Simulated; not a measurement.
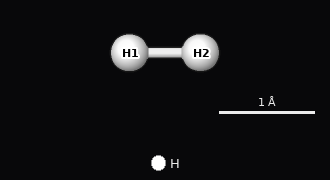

Fig. 1: The structure as given in the input (ball-and-stick view, seen on its broad side; atoms are numbered from 1 in the order of the input). Bond lengths as drawn: H–H 0.75 Å.

H₂: geometry relaxation

H₂, computed with RKS PBE0-D4/def2-TZVP.

Figures and captions count atoms from 1; the log counts them from 0 in places.

Input file
```yaml
crystal:
  periodic: [false, false, false]
  atoms:
    - {symbol: H, position_ang: [2.917343, 1.006188, -1.315916]}
    - {symbol: H, position_ang: [2.216642, 0.764937, -1.217686]}
basis:
  gaussian: {orbitals: def2-TZVP}
hamiltonian: {xc: pbe0, dispersion: d4}
relax: {f_tol: 0.005, max_steps: 200}
```

Command:
```bash
dft run in.yaml --threads 4 --pin off --events-out ev --progress --plain --max-ram 9574MiB
```

The program's output
```
Functional definition: PBE0
  name "PBE0"
  cite "Adamo & Barone, J. Chem. Phys. 110, 6158 (1999) doi:10.1063/1.478522"
  cite "Perdew, Burke & Ernzerhof, Phys. Rev. Lett. 77, 3865 (1996) doi:10.1103/PhysRevLett.77.3865"
  parent pbe
  parameter a = 0.25
  parameter kappa = 0.804
  parameter beta = 0.06672455060314922
  exchange = (1 - a)*pbe_x(kappa = kappa, mu = beta*pi^2/3) + a*exact_x
  correlation = pbe_c(beta = beta)
88 factors; their error is unknown
mean field evaluation 1: about -31.7047 eV, gradient 5.0e0 eV
mean field evaluation 2: about -31.7888 eV, gradient 7.3e-1 eV
mean field evaluation 4: about -31.7886 eV, gradient 6.0e-2 eV
mean field evaluation 8: about -31.7886 eV, gradient 1.7e-5 eV
mean field -31.78861522 eV, -1.1682100622 hartree, gradient 1.7e-5 eV, S^2 0.000000; 0 other end points of the search recorded, 0 dependent functions left out
the calculation of the forces begins
reference -31.78863109 eV, -1.1682106455 hartree; 1, 1 occupied and 11, 11 virtual orbitals, 88 factors
relax step   1: F+E_penalty+E_count = -31.79022225 eV  Δ(F+E_penalty+E_count) = +0.000e0 eV  max|allowed force component| = 4.834e-2 eV/Å  Δτ_max = 0.0000 Å  (15 SCF iters, accepted)
these checks for a lower state are left out or cut short: starts, cluster_reference, orbital_swaps, neighbouring_geometries, increment
88 factors; their error is unknown
mean field evaluation 16: about -31.7887 eV, gradient 6.1e-6 eV
mean field -31.78865273 eV, -1.1682114406 hartree, gradient 6.1e-6 eV, S^2 0.000000; 0 other end points of the search recorded, 0 dependent functions left out
the calculation of the forces begins
reference -31.78866859 eV, -1.1682120236 hartree; 1, 1 occupied and 11, 11 virtual orbitals, 88 factors
relax step   2: F+E_penalty+E_count = -31.79025928 eV  Δ(F+E_penalty+E_count) = -3.703e-5 eV  max|allowed force component| = 1.141e-3 eV/Å  Δτ_max = 0.0007 Å  (14 SCF iters, accepted)
88 factors; their error is unknown
mean field -31.78865273 eV, -1.1682114406 hartree, gradient 6.1e-6 eV, S^2 0.000000; 1 other end points of the search recorded, 0 dependent functions left out
the calculation of the forces begins
reference -31.78866859 eV, -1.1682120236 hartree; 1, 1 occupied and 11, 11 virtual orbitals, 88 factors
Total energy: -31.79027514 eV, -1.1682710632 hartree
Atom 0 at     2.916686     1.005962    -1.315824 Å, force    -0.001141    -0.000393     0.000160 eV/Å
Atom 1 at     2.217299     0.765163    -1.217778 Å, force     0.001141     0.000393    -0.000160 eV/Å
Dipole moment:     0.000000     0.000000     0.000000 e Å
```

Trajectory as extended XYZ (Å, eV, eV/Å), 2 frames, from step=1 to step=2
```
2
Properties=species:S:1:pos:R:3:forces:R:3 step=1 energy=-31.79022
H     2.9173    1.0062   -1.3159   -0.0483  -0.0166   0.0068
H     2.2166    0.7649   -1.2177    0.0483   0.0166  -0.0068
2
Properties=species:S:1:pos:R:3:forces:R:3 step=2 energy=-31.79026
H     2.9167    1.0060   -1.3158   -0.0011  -0.0004   0.0002
H     2.2173    0.7652   -1.2178    0.0011   0.0004  -0.0002
```

Results in brief

- outcome: converged
- total energy: −31.7903 eV
- mean-field energy: −31.7887 eV
- dispersion energy: −0.0016 eV
- SCF solution under orbital rotations: stable
- largest force (length of the vector) at the end: 0.001 eV/Å
- dipole moment: 0.00 D
- hardware: 4 threads of Arm Neoverse V1, 23 GiB of memory available, shared host
- peak memory: 0.5 GiB

Timing: the PBE0-D4/def2-TZVP relaxation behind this (2 atoms in its input) took 0.15 s (wall time) on 4 threads of Arm Neoverse V1. The machine was shared, so the time is rough. The program was a development build.
